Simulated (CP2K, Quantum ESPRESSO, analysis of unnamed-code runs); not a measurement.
# Where V_O puts its levels in SiO2 (P4_2/mnm) (CP2K)

Question: at which Fermi levels does V_O in SiO2 (P4_2/mnm) change its charge? Model: a cell of 72 host atoms with 1 O taken out.

Main program and level: CP2K 2026.2; CP2K Gaussian and plane waves DFT, PBEsol, SR-DZVP basis, GTH potentials; charged supercells in a uniform background, point-charge correction with alignment at far sites; energies and band edges count from a defect-free reference that was run again at each level.

**1. The starting structure**

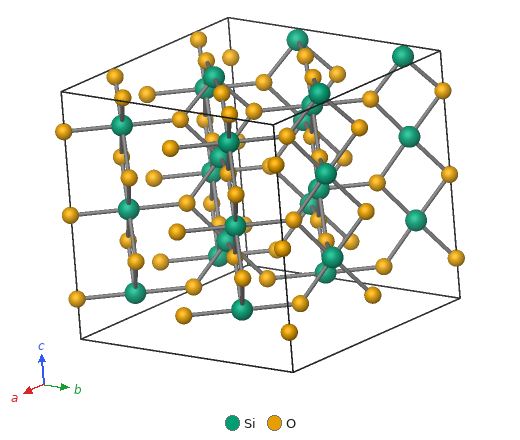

Start, viewed slightly off an axis; silicon teal, oxygen orange. Bonds to atoms that aren't drawn are left out. Some periodic images of atoms are drawn too.

The cell holds 71 atoms: 24 Si and 47 O. Cell: a = 8.360 Å, b = 8.360 Å, c = 8.010 Å, α = 90.0°, β = 90.0°, γ = 90.0°. It derives from SiO2 (space group P4_2/mnm). Nearest the centre at fractional (0.401, 0.596, 0.501): Si60 at 1.78 Å, Si66 at 1.78 Å, Si26 at 1.81 Å, O46 at 2.30 Å, O28 at 2.54 Å, O10 at 2.54 Å, O33 at 2.54 Å, O16 at 2.54 Å.

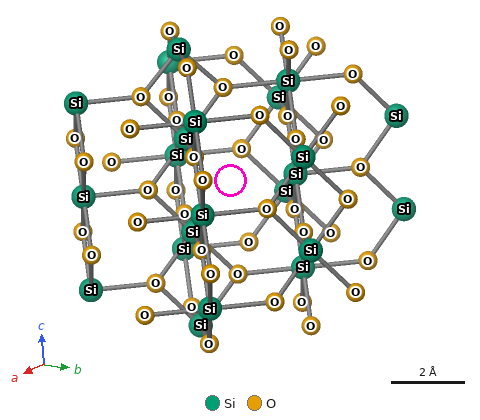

The atoms within 5 Å of the centre. A ring marks the centre wherever it is empty.

Known beforehand: the electronic dielectric constant, (3.37, 3.37, 3.54), and the static one, (11.39, 11.39, 8.97), from a response run on this crystal (DFPT, PBEsol, Quantum ESPRESSO) at that run's own cell.

The cell's shortest repeat is 8.0 Å.

The lattice is that of the generated start and is not relaxed at this level, so the cell is under some stress. The defect cells started from host positions that belonged to a slightly different cell and were relaxed from there (far atoms can keep part of that offset, which is not corrected); the defect-free reference was therefore run again, with its atoms relaxed in this cell from the symmetric sites after random displacements of about 0.02 Å, and all energies, band edges, site potentials and the largest displacements by state count from it. The distances above are those of the first positions.

**2. Band edges**

Levels are counted from the valence top, which comes from the defect-free supercell, zone centre alone; the energy of the host comes from the defect-free supercell at the defects' own k-points, so that the host's part of the sampling error cancels.

The reference run again (same program, basis, grids and k-point as the defect cells; input and log not shown here) gives a total energy of -23539.822 eV, 1.380 eV below the mismatched cell, a highest filled level at 9.068 eV and a lowest empty one at 14.507 eV on its own zero.

The gap at this level is 5.44 eV. The plane-wave run of the sampling test gives 5.56 eV with the same functional, on its own k-points and positions; whether basis, potentials, k-points or positions make the difference was not traced.

Test of the sampling: at the zone centre alone the host's energy lies 19 meV an atom above its value on a dense mesh of the primitive cell, both taken in plane waves, close enough for the relaxations, while formation energies at this sampling may be off by a tenth of an eV or more.

**3. Relaxing each charge state**

Each state starts from the atoms near the defect displaced at random, so that no symmetry of the ideal site is imposed. An odd electron count needs spin polarisation, and the total moment is held fixed to keep the state apart from its neighbours in spin. Basis functions without a nucleus stand at the vacant site, for electrons that may collect there. Charge +1 is shown in full.

Contents of defect.inp:

```
&GLOBAL
  PROJECT defect
  RUN_TYPE GEO_OPT
  PRINT_LEVEL LOW
&END GLOBAL
&FORCE_EVAL
  METHOD QS
  &DFT
    BASIS_SET_FILE_NAME BASIS_MOLOPT
    POTENTIAL_FILE_NAME GTH_POTENTIALS
    UKS T
    MULTIPLICITY 2
    CHARGE 1
    &MGRID
      CUTOFF 500
      REL_CUTOFF 45
      NGRIDS 5
    &END MGRID
    &QS
      METHOD GPW
      EPS_DEFAULT 1.0E-10
      EXTRAPOLATION USE_PREV_P
    &END QS
    &SCF
      SCF_GUESS ATOMIC
      EPS_SCF 1.0E-5
      MAX_SCF 150
      ADDED_MOS 16 16
      CHOLESKY OFF
      EPS_EIGVAL 1.0E-7
      &DIAGONALIZATION ON
        ALGORITHM STANDARD
      &END DIAGONALIZATION
      &MIXING ON
        METHOD BROYDEN_MIXING
        ALPHA 0.2
        BETA 1.5
        NBUFFER 8
      &END MIXING
      &SMEAR ON
        METHOD FERMI_DIRAC
        ELECTRONIC_TEMPERATURE [K] 116.045
        FIXED_MAGNETIC_MOMENT 1
      &END SMEAR
    &END SCF
    &XC
      &XC_FUNCTIONAL
        &GGA_X_PBE_SOL
        &END GGA_X_PBE_SOL
        &GGA_C_PBE_SOL
        &END GGA_C_PBE_SOL
      &END XC_FUNCTIONAL
    &END XC
    &PRINT
      &KPOINTS ON
      &END KPOINTS
      &MULLIKEN ON
        &EACH
          QS_SCF 0
          GEO_OPT 0
          CELL_OPT 0
          MD 0
        &END EACH
        ADD_LAST NUMERIC
      &END MULLIKEN
      &MO ON
        ENERGIES T
        OCCUPATION_NUMBERS T
        &EACH
          QS_SCF 0
          GEO_OPT 0
          CELL_OPT 0
          MD 0
        &END EACH
        ADD_LAST NUMERIC
      &END MO
      &E_DENSITY_CUBE ON
        STRIDE 2 2 2
        &EACH
          QS_SCF 0
          GEO_OPT 0
          CELL_OPT 0
          MD 0
        &END EACH
        ADD_LAST NUMERIC
      &END E_DENSITY_CUBE
      &V_HARTREE_CUBE ON
        STRIDE 2 2 2
        &EACH
          QS_SCF 0
          GEO_OPT 0
          CELL_OPT 0
          MD 0
        &END EACH
        ADD_LAST NUMERIC
      &END V_HARTREE_CUBE
    &END PRINT
  &END DFT
  &SUBSYS
    &CELL
      A 8.3600000000 0.0000000000 0.0000000000
      B 0.0000000000 8.3600000000 0.0000000000
      C 0.0000000000 0.0000000000 8.0100000000
      PERIODIC XYZ
    &END CELL
    &COORD
      Si  -0.0014494861 -0.0225946667 -0.0486154167
      Si  2.0891887417 2.1153177991 1.2710282003
      O   1.2638855139 1.2779483333 -0.0487794167
      O   2.8857353543 2.9187380035 -0.0336816812
      O   0.8287784071 3.3767438334 1.3559944507
      O   3.3545015139 0.7786953333 1.3060115833
      Si  -0.0011934861 -0.0227986667 2.6601385833
      Si  2.0645690241 2.1191849956 4.0323957378
      O   1.2188495968 1.2645893599 2.6772280410
      O   2.8744155321 2.8543443050 2.6709304031
      O   0.8113210045 3.3812249190 3.9666095075
      O   3.3182750423 0.8126697693 4.0200080197
      Si  -0.0015464861 -0.0227956667 5.3688805833
      Si  2.0722573611 2.1160956011 6.6933621483
      O   1.2844910737 1.2718604011 5.3235904601
      O   2.9342523618 2.9194120862 5.3958521610
      O   0.8587193891 3.3683559161 6.7576007552
      O   3.3541245139 0.7787843333 6.7234315833
      Si  -0.0009984861 4.1817733333 -0.0481504167
      Si  2.1000768592 6.3296032542 1.2867591143
      O   1.2408172023 5.4824591213 -0.0043150079
      O   2.8900464307 7.0564260269 -0.0172183308
      O   0.8238685139 7.5853373333 1.3059275833
      O   3.3186557251 5.0036629856 1.2778338973
      Si  0.0451504889 4.1998678016 2.6542139711
      Si  2.0830507391 6.3243942466 3.9853573577
      O   1.2764543456 5.4546343268 2.7002769596
      O   2.9035346326 7.1302832071 2.6388216990
      O   0.8601564684 7.6188426824 4.0086454267
      Si  0.0173990287 4.2279929198 5.3686440350
      Si  2.0455551754 6.2776692044 6.7002424838
      O   1.2162528257 5.4949138728 5.3675505062
      O   2.8939921438 7.1156825693 5.4042861688
      O   0.8234905139 7.5852253333 6.7233945833
      O   3.3968381103 5.0058441197 6.7397953226
      Si  4.1795875139 -0.0229326667 -0.0485664167
      Si  6.2703475139 2.0792603333 1.3059025833
      O   5.4453475139 1.2773673333 -0.0484424167
      O   7.0962505139 2.8811443333 -0.0480174167
      O   5.0394065756 3.3460290484 1.3202921690
      O   7.5357705139 0.7789593333 1.3061495833
      Si  4.1871888790 -0.0020861032 2.6157293061
      Si  6.2656609704 2.0669034511 4.0628117442
      O   5.4841304577 1.2774863594 2.6289887609
      O   7.0961945139 2.8811243333 2.6600235833
      O   5.0181653272 3.4077583084 3.9747644239
      O   7.5358525139 0.7789423333 4.0149055833
      Si  4.1314667657 -0.0156627172 5.3809719371
      Si  6.2704705139 2.0794723333 6.7232295833
      O   5.4616382337 1.3152478403 5.3975688021
      O   7.0885464640 2.9000670768 5.4145230934
      O   5.0310450939 3.4058180346 6.6884435628
      O   7.5359585139 0.7791683333 6.7234955833
      Si  4.1459640116 4.1856371186 -0.0842208852
      Si  6.3011744697 6.3243273773 1.3005677109
      O   5.4585524544 5.4999638374 -0.0936350998
      O   7.0959325139 7.0868803333 -0.0484704167
      O   4.9889240629 7.5796027100 1.3529748421
      O   7.5364645139 4.9840213333 1.3061505833
      Si  4.1433636855 4.1904145781 2.6278408587
      Si  6.2214213156 6.2766830726 4.0166379862
      O   5.4158191345 5.4587193957 2.6921086756
      O   7.1415664642 7.0722522730 2.6729053220
      O   5.0381002390 7.5713895303 3.9800578055
      O   7.5437203516 4.9729963155 4.0626408267
      Si  4.1740508366 4.1950053420 5.4172590612
      Si  6.2346650844 6.2591736669 6.7002596630
      O   5.4350621497 5.5101888451 5.4091026274
      O   7.0689626510 7.0529206885 5.3938722312
      O   5.0525323959 7.5746862455 6.7333992158
      O   7.5365515139 4.9839883333 6.7231985833
      Og 3.3553695139 4.9841703333 4.0146875833
    &END COORD
    &KIND Og
      ELEMENT O
      BASIS_SET DZVP-MOLOPT-SR-GTH-q6
      GHOST T
    &END KIND
    &KIND Si
      BASIS_SET DZVP-MOLOPT-SR-GTH-q4
      POTENTIAL GTH-PBE-q4
    &END KIND
    &KIND O
      BASIS_SET DZVP-MOLOPT-SR-GTH-q6
      POTENTIAL GTH-PBE-q6
    &END KIND
    &PRINT
      &ATOMIC_COORDINATES ON
      &END ATOMIC_COORDINATES
      &CELL ON
      &END CELL
    &END PRINT
  &END SUBSYS
  &PRINT
    &FORCES ON
    &END FORCES
  &END PRINT
&END FORCE_EVAL
&MOTION
  &GEO_OPT
    OPTIMIZER BFGS
    MAX_ITER 80
    MAX_FORCE [eV*angstrom^-1] 0.04
    RMS_FORCE [eV*angstrom^-1] 0.04
    MAX_DR 5.0E-2
    RMS_DR 3.0E-2
  &END GEO_OPT
  &CONSTRAINT
    &FIXED_ATOMS
      LIST 72
    &END FIXED_ATOMS
  &END CONSTRAINT
  &PRINT
    &TRAJECTORY ON
    &END TRAJECTORY
    &CELL ON
    &END CELL
    &FORCES ON
    &END FORCES
    &RESTART OFF
    &END RESTART
    &RESTART_HISTORY OFF
    &END RESTART_HISTORY
  &END PRINT
&END MOTION
```

On the command line:

```sh
$ OMP_NUM_THREADS=1 cp2k.psmp -i defect.inp -o defect.out
```

Numbers of over 12 decimals in the logs are rounded to 6 here.

The log of the run:

```text
CP2K| version string:                                       CP2K version 2026.2
 CP2K| Input file name                                                defect.inp

[...]
GLOBAL| Basis set file name                                        BASIS_MOLOPT
 GLOBAL| Potential file name                                      GTH_POTENTIALS
[...]
GLOBAL| Project name                                                     defect
 GLOBAL| Run type                                                        GEO_OPT
[...]
GLOBAL| Total number of message passing processes                             1
 GLOBAL| Number of threads for this process                                    1
[...]
CELL| Volume [angstrom^3]:                                           559.815696
 CELL| Vector a [angstrom]:       8.360     0.000     0.000   |a| =     8.360000
 CELL| Vector b [angstrom]:       0.000     8.360     0.000   |b| =     8.360000
 CELL| Vector c [angstrom]:       0.000     0.000     8.010   |c| =     8.010000
 CELL| Angle (b,c), alpha [degree]:                                    90.000000
 CELL| Angle (a,c), beta  [degree]:                                    90.000000
 CELL| Angle (a,b), gamma [degree]:                                    90.000000
 CELL| Numerically orthorhombic:                                             YES
 CELL| Periodicity                                                           XYZ

[...]
TOTAL NUMBERS AND MAXIMUM NUMBERS

  Total number of            - Atomic kinds:                                   3
                             - Atoms:                                         72
                             - Shell sets:                                    72
                             - Shells:                                       360
                             - Primitive Cartesian functions:                336
                             - Cartesian basis functions:                   1008
                             - Spherical basis functions:                    936

  Maximum angular momentum of- Orbital basis functions:                        2
                             - Local part of the GTH pseudopotential:          2
                             - Non-local part of the GTH pseudopotential:      2

 MODULE QUICKSTEP: ATOMIC COORDINATES IN ANGSTROM

   Atom Kind Element         X             Y             Z       Z(eff)     Mass
[... as in the input ...]

 SCF PARAMETERS         Density guess:                                    ATOMIC
                        --------------------------------------------------------
                        max_scf:                                             150
                        max_scf_history:                                       0
                        max_diis:                                              4
                        --------------------------------------------------------
                        eps_scf:                                        1.00E-05
                        eps_scf_history:                                0.00E+00
                        eps_diis:                                       1.00E-01
                        eps_eigval:                                     1.00E-07
                        --------------------------------------------------------
                        level_shift [a.u.]:                             0.000000
                        added MOs                                        16   16
                        --------------------------------------------------------
                        Mixing method:                            BROYDEN_MIXING
                                                charge density mixing in g-space
                        --------------------------------------------------------
                        Smear method:                                FERMI_DIRAC
                        Electronic temperature [K]:                        116.0
[...]
Number of molecular orbitals:                                               205

 Spin 2

 Number of electrons:                                                        188
 Number of occupied orbitals:                                                188
 Number of molecular orbitals:                                               204

 Number of orbital functions:                                                936
 Number of independent orbital functions:                                    936

 SCF WAVEFUNCTION OPTIMIZATION

  Step     Update method    Convergence         Total energy    Change
  ------------------------------------------------------------------------------
     1 Broy./Diag. 0.20E+00     0.00000806      -849.3181548993 -8.49E+02

  *** SCF run converged in     1 steps ***

  Electronic density on regular grids:       -376.9999999971        0.0000000029
  Core density on regular grids:              377.9999999762       -0.0000000238
  Total charge density on r-space grids:        0.9999999791
  Total charge density g-space grids:           0.9999999791

  Overlap energy of the core charge distribution:               3.36818e-08
  Self energy of the core charge distribution:              -2197.923551
  Core Hamiltonian energy:                                    623.149589
  Hartree energy:                                             923.383220
  Exchange-correlation energy:                               -197.927412
  Electronic entropic energy:                                  -0.000000
  Fermi energy:                                                 0.449856

  Total energy:                                              -849.318155
  Total energy (extrapolated to T->0):                       -849.318155

 MO| ALPHA EIGENVALUES AND OCCUPATION NUMBERS
 MO|
 MO|  Index      Eigenvalue [a.u.]        Eigenvalue [eV]             Occupation
 [... lower levels ...]
 MO|    180               0.275638               7.500490               1.000000
 MO|    181               0.275926               7.508339               1.000000
 MO|    182               0.283358               7.710561               1.000000
 MO|    183               0.285096               7.757866               1.000000
 MO|    184               0.285978               7.781858               1.000000
 MO|    185               0.287929               7.834939               1.000000
[...]
MO| Sum:                                                             189.000000
 MO| E(Fermi):            0.500890 a.u.         13.629897 eV
 MO| Band gap:            0.151435 a.u.          4.120746 eV

 MO| BETA EIGENVALUES AND OCCUPATION NUMBERS
 MO|
 MO|  Index      Eigenvalue [a.u.]        Eigenvalue [eV]             Occupation
 [... lower levels ...]
[...]
MO|    202               0.610143              16.602827               0.000000
 MO|    203               0.624946              17.005659               0.000000
 MO|    204               0.625285              17.014873               0.000000
 MO| Sum:                                                             188.000000
 MO| E(Fermi):            0.398822 a.u.         10.852512 eV
 MO| Band gap:            0.084414 a.u.          2.297030 eV

  Integrated spin density:                                          1.0000000000
  Integrated absolute spin density:                                 1.0411325015

 The sum of alpha and beta density is written in Cube    file format to the file:

 defect-ELECTRON_DENSITY-1_13.cube

 The spin density is written in Cube    file format to the file:

 defect-SPIN_DENSITY-1_13.cube

 !-----------------------------------------------------------------------------!
                     Mulliken Population Analysis

 #  Atom  Element  Kind  Atomic population (alpha,beta) Net charge  Spin moment
       1     Si       1         1.504091     1.501866     0.994043     0.002225
       2     Si       1         1.507903     1.500360     0.991737     0.007543
       3     O        2         3.239012     3.239134    -0.478146    -0.000122
       4     O        2         3.239300     3.239821    -0.479122    -0.000521
       5     O        2         3.240321     3.240249    -0.480570     0.000072
       6     O        2         3.240983     3.241607    -0.482590    -0.000624
[...]
70     O        2         3.240565     3.240544    -0.481110     0.000021
      71     O        2         3.240587     3.241165    -0.481752    -0.000578
      72     O        3         0.125473    -0.063716    -0.061758     0.189189
 # Total charge and spin      189.000000   188.000000     1.000000     1.000000

 !-----------------------------------------------------------------------------!

 ENERGY| Total FORCE_EVAL ( QS ) energy [hartree]           -849.318155
```

Wall time 60 min (1 thread of Arm Neoverse V1, shared host); peak memory 2 GiB.

The trajectory file begins after the first move, so step 0 below is not the start; the moves count from the displaced start. The last entry is the final structure solved once more.

The steps of the relaxation:

```
step  energy less that of the first step (eV)
   0                                   0.0000
   1                                  -1.1047
   2                                  -1.4082
   3                                  -1.5208
   4                                  -1.5755
   5                                  -1.6004
   6                                  -1.6098
   7                                  -1.6215
   8                                  -1.6207
   9                                  -1.6325
  10                                  -1.6350
  11                                  -1.6366
  12                                  -1.6374
  13                                  -1.6374
```

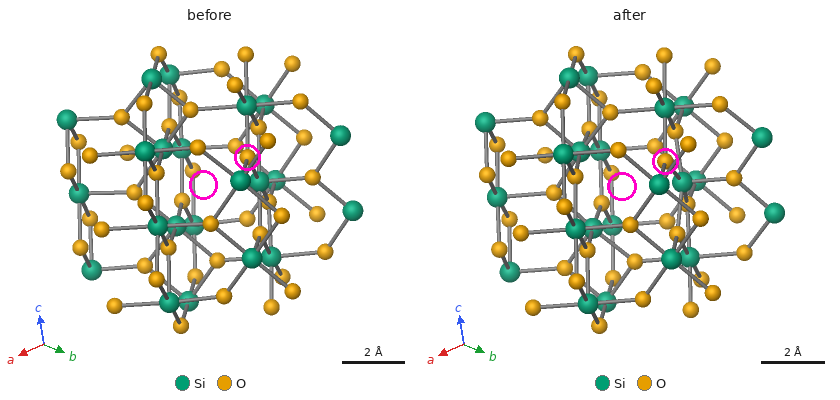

Before and after: the atoms that start within 5 Å of the centre. O33, which moves most, is ringed if it is among them. A ring with no atom in it marks the empty centre.

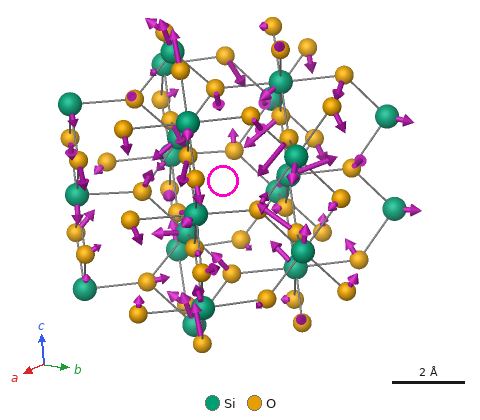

Displacements in the relaxation near the centre, exaggerated, the mean shift taken out; the longest in the cell stands for 0.13 Å. A ring marks the centre wherever it is empty.

The atoms that moved most (Å, the mean shift of all atoms taken out):

```
atom      dx      dy      dz  length
 O33   0.034  -0.080  -0.098   0.131
Si26  -0.108   0.062   0.022   0.126
 O28   0.026  -0.096   0.069   0.121
 O32   0.094  -0.045  -0.059   0.120
 O56  -0.012  -0.024   0.096   0.099
 O17  -0.037   0.021  -0.083   0.094
Si54   0.035   0.001   0.085   0.092
 O68  -0.010  -0.037  -0.083   0.091
```

The atoms nearest to the centre after the run:

```
atom  distance (Å)
Si66         1.795
Si60         1.810
Si26         1.989
 O46         2.241
 O16         2.456
 O10         2.465
 O32         2.471
 O27         2.481
 O33         2.484
 O28         2.493
 O68         2.500
 O62         2.511
```

Energies on the run's own zero. States near gap, by row:

```
spin  k  band  energy (eV)  filled by count
  up  0   185        7.835                1
  up  0   186        7.976                1
  up  0   187        8.013                1
  up  0   188        8.866                1
  up  0   189        9.828                1
  up  0   190        13.95                0
  up  0   191        14.17                0
  up  0   192         14.6                0
  up  0   193        15.48                0
down  0   184        7.804                1
down  0   185        7.851                1
down  0   186        7.982                1
down  0   187        8.019                1
down  0   188        8.874                1
down  0   189        11.17                0
down  0   190         14.6                0
down  0   191        14.72                0
down  0   192        14.95                0
```

(Continued in part 2 of 2.)

[Logs are printed without paths, hosts, clocks, repeated set-up lines and the standing remarks that a program may print on its own settings, such as how far it seeks lower states.]

[Hosts, paths, dates, database ids (printed as entryN), source tags and the programs' standing remarks are cut or masked in the printed files.]

[For some hosts the program warned that the k-mesh of the response run may be too coarse for force constants and the static dielectric constant; such warnings are not shown here.]

[Charge tables in the logs are Mulliken or Hirshfeld populations, whose sizes and signs can differ; where basis functions stand at a vacancy, SIESTA counts their charge against the missing atom's valence.]

[In relaxation paths of CP2K, step 0 can be the structure after the first move, since the trajectory file begins there, and the last row can be the final structure solved once more.]

[This study's Quantum ESPRESSO runs used version 7.5.]
